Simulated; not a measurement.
## ZnS (F-43m): in-plane stress against strain, fitted and tested on a withheld row

The database entry behind the starting cell differs from later determinations by our own check (about 0.1 % short), so it need not match the best structure at ambient conditions.

System: ZnS (F-43m), 1 S and 1 Zn in the cell. From the study “ZnS (F-43m) under biaxial strain in the (001) plane”.

Method: DFT LDA, scalar-relativistic, plane waves, PAW; PAW set soft_1. Settings shared by all rows: cutoff 420 eV. The PAW files were made for PBE; the program adapts parts of them to the functional of the run, but their partial waves stay those of PBE, an approximation that was not tested in this session. Only the zone centre was solved, so an instability at another wavevector cannot show here.

Stress is positive in compression; energies are extrapolated to zero smearing, and E0 is that at rest; the axis is the normal of the plane; the edges not held and the atoms are relaxed in each cell.

Results; the value marked ? is withheld:

```tsv
strain (%)	in-plane stress (GPa)
-4	4.543
-3	3.304
-2	?
-1	1.035
0	-0.006
1	-0.976
2	-1.898
3	-2.765
4	-3.582
```

**Question.** Choose a law, fit it, and give the withheld in-plane stress (strain = -2 %).

**Law.** Hooke's law makes the stress proportional to the strain at first, and higher-order elasticity bends the line, so a cubic is fitted; stress is positive in compression. In symbols, σ = c0 + c1 x + c2 x² + c3 x³, x in %, with in-plane stress in GPa.

**Fit.** Least squares on 8 rows gives c0 = -0.0024799, c1 = -1.00567, c2 = 0.0302 and c3 = -6.2566e-4.

```tsv
strain (%)	computed	fit	computed − fit
-4	4.543	4.5434	-0.0004
-3	3.304	3.3032	0.0008
-1	1.035	1.0340	0.0010
0	-0.006	-0.0025	-0.0035
1	-0.976	-0.9786	0.0026
2	-1.898	-1.8980	0.0000
3	-2.765	-2.7646	-0.0004
4	-3.582	-3.5820	0.0000
```

The slope at zero strain gives a biaxial modulus of −100 c1 = 101 GPa in the (001) plane.

**Prediction.** At strain = -2 % the law predicts 2.1347 GPa. The computed value is 2.137 GPa, 0.0023 above the prediction (0.1 % of it). The row lies between fitted rows, so this is an interpolation. The miss is 1.4 times the rms residual of the fit, 0.0016.

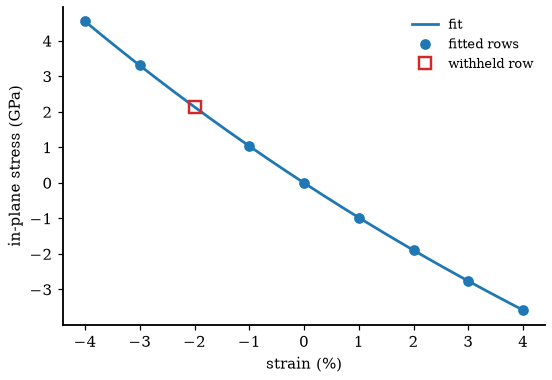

The rows, the fitted law and the withheld row.

Measured cost of this study's runs, whether or not they are used above (LDA, ZnS, 2 atoms, cutoff 420 eV), all on 4 threads of Arm Neoverse V2, shared host:

| run | k-mesh | runs | wall time |
| --- | --- | --- | --- |
| cell relaxation | 10×10×10 | 1 | 3.9 s |
| cell relaxation | 12×12×12 | 9 | 3.2 to 13 s each |
| DFPT phonons | 12×12×12 | 9 | 26 to 94 s each |

[Logs are printed without paths, hosts, clocks, repeated set-up lines and the standing remarks that a program may print on its own settings, such as how far it seeks lower states.]

[Hosts, paths, dates, database ids (printed as entryN), source tags and the programs' standing remarks are cut or masked in the printed files.]
